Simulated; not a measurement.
# CdH2S2 (model structure): convergence and level of theory in optics

How far do the settings move the optical read-outs of CdH2S2 (model structure)? The structure is a model built here, which may or may not match a known phase.

Method: DFT, PBE, plane-wave PAW, default files, scalar-relativistic, independent-particle optical response without local fields.

### Step 1. Starting point

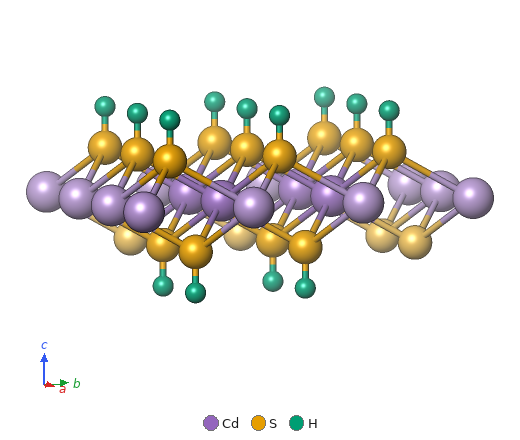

The cell as given, from the side, with the c axis up (cadmium purple, sulfur orange, hydrogen teal). 2×2×1 cells are drawn. Some periodic images of atoms are drawn too.

The cell holds 5 atoms: 1 Cd, 2 S and 2 H. Its edges and angles: a = 4.246 Å, b = 4.246 Å, c = 33.872 Å, α = 90.0°, β = 90.0°, γ = 120.0°. All O replaced by S in a single layer of CdH2O2. Vacuum lies along c. The height across the vacuum is the one that the program set for its solve, not the one typed.

### Step 2. Relaxation

The structure was built or cut out here, so it is relaxed before any spectrum is computed.

This step: DFT, PBE, plane-wave PAW, default files, scalar-relativistic, relaxation.

Input file input.yaml:

```yaml
crystal:
  lattice:
    - [4.24567366, 0.0, 0.0]
    - [-2.12283683, 3.67686125, 0.0]
    - [0.0, 0.0, 20.16976015]
  atoms:
    - { symbol: Cd, position: [0.33333333, 0.66666667, 0.5] }
    - { symbol: S, position: [0.0, 0.0, 0.56689574] }
    - { symbol: S, position: [0.66666667, 0.33333333, 0.43310426] }
    - { symbol: H, position: [0.0, 0.0, 0.62483508] }
    - { symbol: H, position: [0.66666667, 0.33333333, 0.37516492] }
  periodic: [true, true, false]
kpoints:
  mp_grid: { grid: [7, 7, 1] }
scf:
  occupations: { method: fermi_dirac, width: 0.05 }
hamiltonian:
  xc: pbe
  pseudopotentials: { kind: paw }
output:
  forces: true
  stress: true
relax:
  f_tol: 0.02
  max_steps: 50
  cell: {}
```

On the command line:

```sh
> dft run input.yaml --threads 4 --pin off --max-ram 8192MiB --backend cpu --events-out ev --progress --plain --runs-dir out
```

Numbers of over 12 decimals in the logs are rounded to 6 here.

The program printed:

```text
[...]
cell:  # Å, volume = 520.4354 Å³
    - [4.212117, 0, 0]
    - [-2.106058, 3.647800, 0]
    - [0, 0, 33.871574]
  atoms:
    - { symbol: Cd, position: [0.333333, 0.666667, 0.297739] }
    - { symbol: S, position: [4.331787676375581e-18, -1.3910959459235536e-17, 0.334763] }
    - { symbol: S, position: [0.666667, 0.333333, 0.260715] }
    - { symbol: H, position: [5.260920778562501e-18, -1.2052693254861705e-17, 0.374715] }
    - { symbol: H, position: [0.666667, 0.333333, 0.220763] }
[key lines of the parts left out:]
SCF converged after 6 iterations
Free energy (F): -10091.614492 eV
Fermi energy:    -3.622800 eV
P = ½ c Tr σ = 0.0199 N/m
```

It took 16 s on 4 threads of Intel Xeon Platinum 8488C (Sapphire Rapids), shared host; peak memory 0.92 GiB; 36 s of CPU time.

With the open boundary the program solves in a cell lengthened to 33.9 Å along the normal; volumes below are of that cell.

Step by step:

| step | energy less that of the first step (eV) | largest force component (eV/Å) | volume (Å³) |
| --- | --- | --- | --- |
| 1 | 0.0000 | 7.9742 | 528.76 |
| 2 | -0.9309 | 2.8391 | 525.11 |
| 3 | -1.2019 | 0.8627 | 514.05 |
| 4 | -1.2243 | 0.2097 | 515.65 |
| 5 | -1.2264 | 0.0175 | 518.63 |
| 6 | -1.2265 | 0.0053 | 520.44 |
| 7* | -1.2259 | 0.0056 | 520.44 |

Relaxation steps marked * repeat the geometry before them on a plane-wave basis chosen anew for their cell, so energy and pressure can jump there.

The run keeps the 12 symmetry operations that it works with, so distortions that break them were not tested.

| cell as run | before | after | change |
| --- | --- | --- | --- |
| a (Å) | 4.246 | 4.212 | -0.8 % |
| b (Å) | 4.246 | 4.212 | -0.8 % |

The atoms that moved most (Å, along periodic axes as changes of fractional coordinates times the final cell, across vacuum about the mean position):

| atom | dx | dy | dz | length |
| --- | --- | --- | --- | --- |
| S2 | 0.000 | 0.000 | -0.095 | 0.095 |
| S3 | 0.000 | 0.000 | 0.095 | 0.095 |
| H5 | 0.000 | 0.000 | -0.089 | 0.089 |
| H4 | 0.000 | 0.000 | 0.089 | 0.089 |

The relaxation ends with a largest force component of 0.0056 eV/Å.

### Step 3. Spectrum

With the density converged, the vertical transitions are summed over the zone.

This step: DFT, PBE, plane-wave PAW, default files, scalar-relativistic, independent-particle optical response without local fields.

Input file input.yaml:

```yaml
crystal:
  lattice:
    - [4.2121167649, 0.0, 0.0]
    - [-2.1060583825, 3.6478001221, 0.0]
    - [0.0, 0.0, 20.21]
  atoms:
    - { symbol: Cd, position: [0.3333333333, 0.6666666667, 0.5] }
    - { symbol: S, position: [0.0, 0.0, 0.5620511503] }
    - { symbol: S, position: [0.6666666667, 0.3333333333, 0.4379488497] }
    - { symbol: H, position: [0.0, 0.0, 0.6290105767] }
    - { symbol: H, position: [0.6666666667, 0.3333333333, 0.3709894233] }
kpoints:
  mp_grid: { grid: [7, 7, 1] }
scf:
  occupations: { method: fixed }
hamiltonian:
  xc: pbe
  pseudopotentials: { kind: paw }
output:
  optics:
    e_range: [0, 12]
    de: 0.05
    sigma: 0.05
    nscf_kmesh: { grid: [12, 12, 1] }
    bands: { spectra_wanted_up_to: 12 }
```

The program printed:

```text
[...]
Crystal: 5 atoms, lattice volume = 310.526 Å³
Basis set: ecut = 420 eV, 6013 PW (Γ)
Bands: 22, of which v1, the nominal top of the filled ones, is band 17 counted from 1 (16 counted from 0)
[...]
k-points: 8 of 49
[...]
SCF 1 converged in 10 iterations: F = -10091.614580 eV  dr2 = 1.38e-12
[...]
SCF converged after 10 iterations
Free energy (F): -10091.614580 eV
[...]
Fermi energy:    -2.270535 eV
[...]
(head of the table of spectra)
# eps_inf(xx yy zz) = 2.202588 2.202588 1.997148
# eps_inf_bands = all
# eps_inf_summed_bands(xx yy zz) = 2.163956 2.163956 1.962801
# eps_inf_completed(xx yy zz) = 2.202588 2.202588 1.997148
# k_sum = mesh_cells
# eps2_relative_error = 0.0005
# eps_inf_relative_error = 0.0041
# f_sum_n_eff(xx yy zz) = 15.121814 15.121814 15.934847 of n_electrons = 34.000000
# f_sum_n_eff_momentum_only(xx yy zz) = 16.372407 16.372407 17.576378
# n_bands = 58
# n_bands_set_by = photon_energy
# valid_up_to_ev = 16.478842
# evaluated_top_ev = 119.050000
# all_electron_strengths = true
# band_completion = completed
# lanczos_steps = 8
# wanted_up_to_ev = 12.000000
# change_inside_cells = 0.0002 (estimated)
```

Run time: 20 s. Hardware: 4 threads; peak memory 1.3 GiB; 71 s of CPU time.

Read-outs, printed or worked out from the files:

| Property | Result |
| --- | --- |
| static polarisability along x | 1.934 Å |
| onset (0.5 % absorbance, or the direct gap if higher) | 2.641 eV |
| strongest absorbance peak | 5.249 eV |
| peak absorbance | 20.38 % |
| least direct gap on the mesh | 2.556 eV |
| bands summed | 58 |
| spectra valid up to | 16.48 eV |
| program's estimate of the k-sum error in Im epsilon | 0.05 % |
| electrons in the f-sum | 15.12 |

The absorbance of the free sheet, E ∥ x or y has structure finer than the step of the table below, so its rows give means over 0.5 eV, whole bins alone (the curve runs from 0 to 12 eV). Peaks (eV: height): 5.25: 20.4, 6.45: 11.2, 7.00: 11.9, 9.55: 9.54, 11.80: 8.97.

Absorbance of the free sheet, E ∥ x or y against photon energy; means over each step:

| photon energy (eV) | absorbance of the free sheet, E ∥ x or y (%) |
| --- | --- |
| 2.0 | 0 |
| 2.5 | 0.202 |
| 3.0 | 2.14 |
| 3.5 | 2.33 |
| 4.0 | 3.69 |
| 4.5 | 7.85 |
| 5.0 | 10.1 |
| 5.5 | 10.4 |
| 6.0 | 5.55 |
| 6.5 | 8.04 |
| 7.0 | 10.0 |
| 7.5 | 7.75 |
| 8.0 | 8.38 |
| 8.5 | 8.07 |
| 9.0 | 8.05 |
| 9.5 | 6.78 |
| 10.0 | 6.20 |
| 10.5 | 5.66 |
| 11.0 | 4.71 |
| 11.5 | 7.03 |

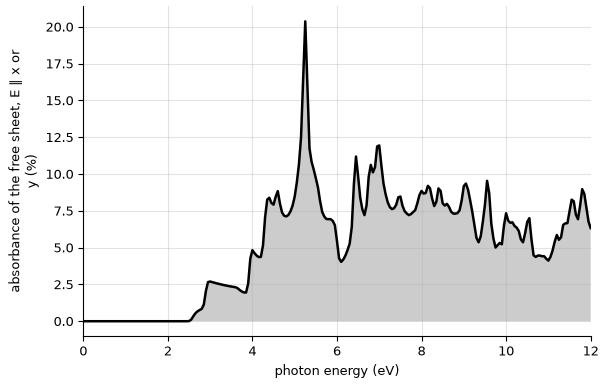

Absorbance of the free sheet, E ∥ x or y against photon energy.

### Step 4. Spin-orbit coupling

Spin-orbit coupling splits p, d and f bands, most on heavy atoms, and doubles the states to solve for.

This step: DFT, PBE, plane-wave PAW, default files, with spin-orbit coupling, independent-particle optical response without local fields.

Changes to input.yaml since step 3:

```diff
@@ -17,3 +17,6 @@
   xc: pbe
-  pseudopotentials: { kind: paw }
+  pseudopotentials: { kind: paw_fr }
+magnetization:
+  noncollinear: true
+  spin_orbit: true
 output:
```

The program printed:

```text
[...]
Crystal: 5 atoms, lattice volume = 310.526 Å³
Basis set: ecut = 420 eV, 6013 PW (Γ)
Bands: 44, of which v1, the nominal top of the filled ones, is band 34 counted from 1 (33 counted from 0)
[...]
k-points: 8 of 49
[...]
SCF 1 converged in 11 iterations: F = -10094.311487 eV  dr2 = 3.50e-13
[...]
SCF converged after 11 iterations
Magnetization: |M| = 0.0000 μB,  M = (+0.0000, +0.0000, +0.0000) μB
[...]
Free energy (F): -10094.311487 eV
[...]
Fermi energy:    -2.269136 eV
[...]
(head of the table of spectra)
# eps_inf(xx yy zz) = 2.203670 2.203670 1.997677
# eps_inf_bands = all
# eps_inf_summed_bands(xx yy zz) = 2.164703 2.164703 1.963081
# eps_inf_completed(xx yy zz) = 2.203670 2.203670 1.997677
# k_sum = mesh_cells
# eps2_relative_error = 0.0005
# eps_inf_relative_error = 0.0039
# f_sum_n_eff(xx yy zz) = 15.086829 15.086829 15.910272 of n_electrons = 34.000000
# f_sum_n_eff_momentum_only(xx yy zz) = 16.326350 16.326350 17.551968
# n_bands = 115
# n_bands_set_by = photon_energy
# valid_up_to_ev = 16.478700
# evaluated_top_ev = 119.050000
# all_electron_strengths = true
# band_completion = completed
# lanczos_steps = 9
# wanted_up_to_ev = 12.000000
# change_inside_cells = 0.0003 (estimated)
```

It took 2.3 min on 4 threads; peak memory 2.3 GiB; 8.5 min of CPU time.

Read-outs, printed or worked out from the files:

* static polarisability along x: 1.936 Å
* onset (0.5 % absorbance, or the direct gap if higher): 2.638 eV
* strongest absorbance peak: 5.248 eV
* peak absorbance: 20.06 %
* least direct gap on the mesh: 2.548 eV
* bands summed: 115
* electrons in the f-sum: 15.09

The absorbance of the free sheet has structure finer than the step of the table below, so its rows give means over 1 eV, whole bins alone (the curve runs from 0 to 12 eV). Peaks (eV: height): base run 5.2: 20.4, 6.5: 11.2, 7.0: 11.9, 9.6: 9.54, 11.8: 8.97; spin-orbit coupling 5.2: 20.1, 6.5: 11.1, 6.8: 11.4, 9.6: 9.50, 11.8: 8.72.

The runs together. Absorbance of the free sheet against photon energy; means over each step:

| photon energy (eV) | base run (%) | spin-orbit coupling (%) |
| --- | --- | --- |
| 2 | 2.2e-4 | 2.4e-4 |
| 3 | 1.78 | 1.77 |
| 4 | 4.32 | 4.36 |
| 5 | 10.3 | 10.2 |
| 6 | 6.76 | 6.82 |
| 7 | 9.05 | 9.01 |
| 8 | 8.18 | 8.16 |
| 9 | 7.50 | 7.49 |
| 10 | 6.43 | 6.44 |
| 11 | 5.31 | 5.45 |

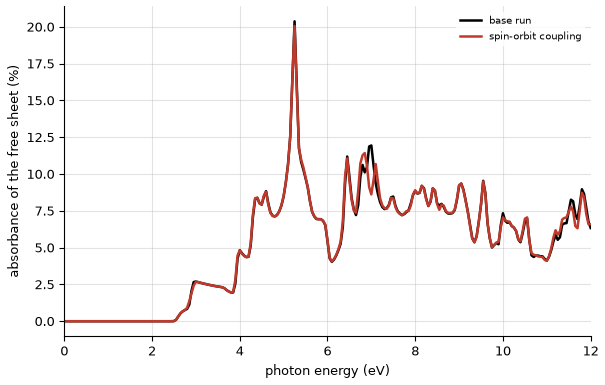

Absorbance of the free sheet against photon energy.

The static polarisability hardly moves (1.934 to 1.936 Å), the least direct gap goes from 2.56 to 2.55 eV, the onset stays at 2.64 eV and the strongest peak stays at 5.25 eV, at 7.2 times the base run's time.

### Step 5. Functional r2SCAN

Against step 3, at the same geometry, the functional and the cutoff change.

One rung up from the GGA: a meta-GGA.

This step: DFT, r2SCAN, plane-wave PAW, default files, scalar-relativistic, independent-particle optical response without local fields.

Changes to input.yaml since step 4:

```diff
@@ -16,7 +16,4 @@
 hamiltonian:
-  xc: pbe
-  pseudopotentials: { kind: paw_fr }
-magnetization:
-  noncollinear: true
-  spin_orbit: true
+  xc: r2scan
+  pseudopotentials: { kind: paw }
 output:
```

Total energies of two functionals don't compare. The cutoff isn't typed and follows the default for these files.

The program printed:

```text
[...]
Crystal: 5 atoms, lattice volume = 310.526 Å³
Basis set: ecut = 500 eV, 7903 PW (Γ), exchange–correlation on 128×128×600 points (64 copies of the dense FFT grid, shifted against one another)
Bands: 22, of which v1, the nominal top of the filled ones, is band 17 counted from 1 (16 counted from 0)
[...]
k-points: 8 of 49
[...]
SCF 1 converged in 10 iterations: F = -10113.369648 eV  dr2 = 7.05e-13
[...]
SCF converged after 10 iterations
Free energy (F): -10113.369648 eV
[...]
Fermi energy:    -2.507580 eV
[...]
(head of the table of spectra)
# eps_inf(xx yy zz) = 2.027615 2.027615 1.880563
# eps_inf_bands = all
# eps_inf_summed_bands(xx yy zz) = 1.989398 1.989398 1.847060
# eps_inf_completed(xx yy zz) = 2.027615 2.027615 1.880563
# k_sum = mesh_cells
# eps2_relative_error = 0.0005
# eps_inf_relative_error = 0.0041
# f_sum_n_eff(xx yy zz) = 15.714143 15.714143 16.635719 of n_electrons = 34.000000
# f_sum_n_eff_momentum_only(xx yy zz) = 15.364231 15.364231 16.563328
# n_bands = 57
# n_bands_set_by = photon_energy
# valid_up_to_ev = 16.997964
# evaluated_top_ev = 122.500000
# all_electron_strengths = true
# band_completion = completed
# lanczos_steps = 9
# wanted_up_to_ev = 12.000000
# change_inside_cells = 0.0003 (estimated)
```

Wall time 39 s (4 threads); peak memory 1.6 GiB.

Read-outs, printed or worked out from the files:

- static polarisability along x: 1.653 Å
- onset (0.5 % absorbance, or the direct gap if higher): 3.270 eV
- strongest absorbance peak: 5.753 eV
- peak absorbance: 21.02 %
- least direct gap on the mesh: 3.196 eV
- bands summed: 57
- spectra valid up to: 17.00 eV
- electrons in the f-sum: 15.71

The absorbance of the free sheet has structure finer than the step of the table below, so its rows give means over 0.5 eV, whole bins alone (the curve runs from 0 to 12 eV). Peaks (eV: height): base run 5.25: 20.4, 6.45: 11.2, 7.00: 11.9, 9.55: 9.54, 11.80: 8.97; functional r2SCAN 5.75: 21.0, 7.00: 11.2, 7.55: 11.1, 10.55: 8.26.

The runs together. Absorbance of the free sheet against photon energy; means over each step:

| photon energy (eV) | base run (%) | functional r2SCAN (%) |
| --- | --- | --- |
| 2.0 | 0 | 0 |
| 2.5 | 0.202 | 0 |
| 3.0 | 2.14 | 0.0392 |
| 3.5 | 2.33 | 1.62 |
| 4.0 | 3.69 | 2.41 |
| 4.5 | 7.85 | 4.00 |
| 5.0 | 10.1 | 7.40 |
| 5.5 | 10.4 | 10.6 |
| 6.0 | 5.55 | 10.8 |
| 6.5 | 8.04 | 6.21 |
| 7.0 | 10.0 | 8.03 |
| 7.5 | 7.75 | 9.86 |
| 8.0 | 8.38 | 7.73 |
| 8.5 | 8.07 | 8.22 |
| 9.0 | 8.05 | 8.17 |
| 9.5 | 6.78 | 8.05 |
| 10.0 | 6.20 | 7.59 |
| 10.5 | 5.66 | 7.01 |
| 11.0 | 4.71 | 6.35 |
| 11.5 | 7.03 | 4.31 |

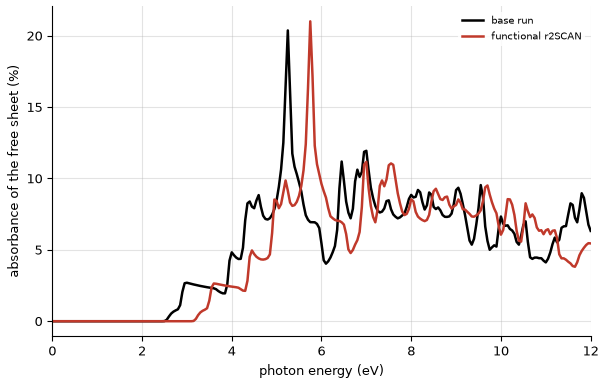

Absorbance of the free sheet against photon energy.

The static polarisability goes from 1.93 to 1.65 Å, the least direct gap goes from 2.56 to 3.20 eV, the onset goes from 2.64 to 3.27 eV and the strongest peak goes from 5.25 to 5.75 eV, at 2.0 times the base run's time.

### Step 6. A changed input

In this try the input is made faulty on purpose, to show what that does.

This step: DFT, PBE, plane-wave PAW, default files, scalar-relativistic, independent-particle optical response without local fields.

Changes to input.yaml since step 5:

```diff
@@ -15,4 +15,5 @@
   occupations: { method: fixed }
+  max_iter: 60
 hamiltonian:
-  xc: r2scan
+  xc: pbe
   pseudopotentials: { kind: paw }
@@ -22,3 +23,3 @@
     de: 0.05
-    sigma: 0.05
+    sigma: "0.1 ev"
     nscf_kmesh: { grid: [12, 12, 1] }
```

The program printed:

```text
Error: YAML parse error: error: line 24 column 12: unknown unit factor `ev` — a unit is read by its exact case: `eV` is a unit here, `ev` is not
  --> <input>:24:12
   |
22 |     e_range: [0, 12]
23 |     de: 0.05
24 |     sigma: "0.1 ev"
   |            ^ unknown unit factor `ev` — a unit is read by its exact case: `eV` is a unit here, `ev` is not
25 |     nscf_kmesh: { grid: [12, 12, 1] }
26 |     bands: { spectra_wanted_up_to: 12 }
   |
```

Wall time 0.02 s (4 threads); peak memory 0.033 GiB.

The run ended with an error.

The program's message: “Error: YAML parse error: error: line 24 column 12: unknown unit factor `ev` — a unit is read by its exact case: `eV` is a unit here, `ev` is not”

The change that led to it: output.optics.sigma = "0.1 ev".

The base run's input doesn't have this fault.

### Step 7. Coarser mesh, 6×6×1

A change of the response mesh tests the sum over the zone.

Changes to input.yaml since step 6:

```diff
@@ -15,3 +15,2 @@
   occupations: { method: fixed }
-  max_iter: 60
 hamiltonian:
@@ -23,4 +22,4 @@
     de: 0.05
-    sigma: "0.1 ev"
-    nscf_kmesh: { grid: [12, 12, 1] }
+    sigma: 0.05
+    nscf_kmesh: { grid: [6, 6, 1] }
     bands: { spectra_wanted_up_to: 12 }
```

The program printed:

```text
[...]
Crystal: 5 atoms, lattice volume = 310.526 Å³
Basis set: ecut = 420 eV, 6013 PW (Γ)
Bands: 22, of which v1, the nominal top of the filled ones, is band 17 counted from 1 (16 counted from 0)
[...]
k-points: 8 of 49
[...]
SCF 1 converged in 10 iterations: F = -10091.614580 eV  dr2 = 1.38e-12
[...]
SCF converged after 10 iterations
Free energy (F): -10091.614580 eV
[...]
Fermi energy:    -2.270535 eV
[...]
(head of the table of spectra)
# eps_inf(xx yy zz) = 2.202788 2.202788 1.997184
# eps_inf_bands = all
# eps_inf_summed_bands(xx yy zz) = 2.164072 2.164072 1.962876
# eps_inf_completed(xx yy zz) = 2.202788 2.202788 1.997184
# k_sum = mesh_cells
# eps2_relative_error = 0.0017
# eps_inf_relative_error = 0.0042
# f_sum_n_eff(xx yy zz) = 15.126862 15.126862 15.938007 of n_electrons = 34.000000
# f_sum_n_eff_momentum_only(xx yy zz) = 16.372983 16.372983 17.579664
# n_bands = 58
# n_bands_set_by = photon_energy
# valid_up_to_ev = 16.478842
# evaluated_top_ev = 119.200000
# all_electron_strengths = true
# band_completion = completed
# lanczos_steps = 8
# wanted_up_to_ev = 12.000000
# change_inside_cells = 0.0004 (estimated)
```

Run time: 8 s. Hardware: 4 threads; peak memory 1 GiB; 28 s of CPU time.

This step gave:

- static polarisability along x: 1.934 Å
- onset (0.5 % absorbance, or the direct gap if higher): 2.641 eV
- strongest absorbance peak: 5.249 eV
- peak absorbance: 20.39 %
- least direct gap on the mesh: 2.556 eV
- bands summed: 58
- spectra valid up to: 16.48 eV
- program's estimate of the k-sum error in Im epsilon: 0.17 %
- electrons in the f-sum: 15.13

The absorbance of the free sheet has structure finer than the step of the table below, so its rows give means over 0.5 eV, whole bins alone (the curve runs from 0 to 12 eV). Peaks (eV: height): base run 5.25: 20.4, 6.45: 11.2, 7.00: 11.9, 9.55: 9.54, 11.80: 8.97; coarser mesh, 6×6×1 5.25: 20.4, 6.45: 11.2, 7.00: 11.9, 9.55: 9.50, 11.80: 8.95.

The runs together. Absorbance of the free sheet against photon energy; means over each step:

| photon energy (eV) | base run (%) | coarser mesh, 6×6×1 (%) |
| --- | --- | --- |
| 2.0 | 0 | 0 |
| 2.5 | 0.202 | 0.203 |
| 3.0 | 2.14 | 2.14 |
| 3.5 | 2.33 | 2.34 |
| 4.0 | 3.69 | 3.70 |
| 4.5 | 7.85 | 7.85 |
| 5.0 | 10.1 | 10.1 |
| 5.5 | 10.4 | 10.4 |
| 6.0 | 5.55 | 5.56 |
| 6.5 | 8.04 | 8.04 |
| 7.0 | 10.0 | 10.0 |
| 7.5 | 7.75 | 7.74 |
| 8.0 | 8.38 | 8.39 |
| 8.5 | 8.07 | 8.07 |
| 9.0 | 8.05 | 8.05 |
| 9.5 | 6.78 | 6.77 |
| 10.0 | 6.20 | 6.19 |
| 10.5 | 5.66 | 5.66 |
| 11.0 | 4.71 | 4.71 |
| 11.5 | 7.03 | 7.03 |

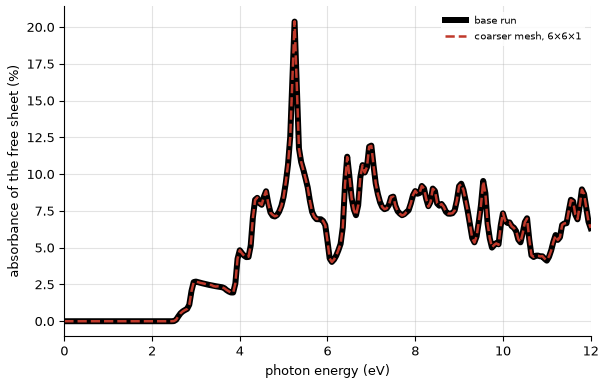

Absorbance of the free sheet, plotted against photon energy.

The static polarisability stays at 1.93 Å, the least direct gap stays at 2.56 eV, the onset stays at 2.64 eV and the strongest peak stays at 5.25 eV, in 41 % of the base run's time.

(Part 1 of 2 ends here.)

[Logs are printed without paths, hosts, clocks, repeated set-up lines and the standing remarks that a program may print on its own settings, such as how far it seeks lower states.]

[Hosts, paths, dates, database ids (printed as entryN), source tags and the programs' standing remarks are cut or masked in the printed files.]
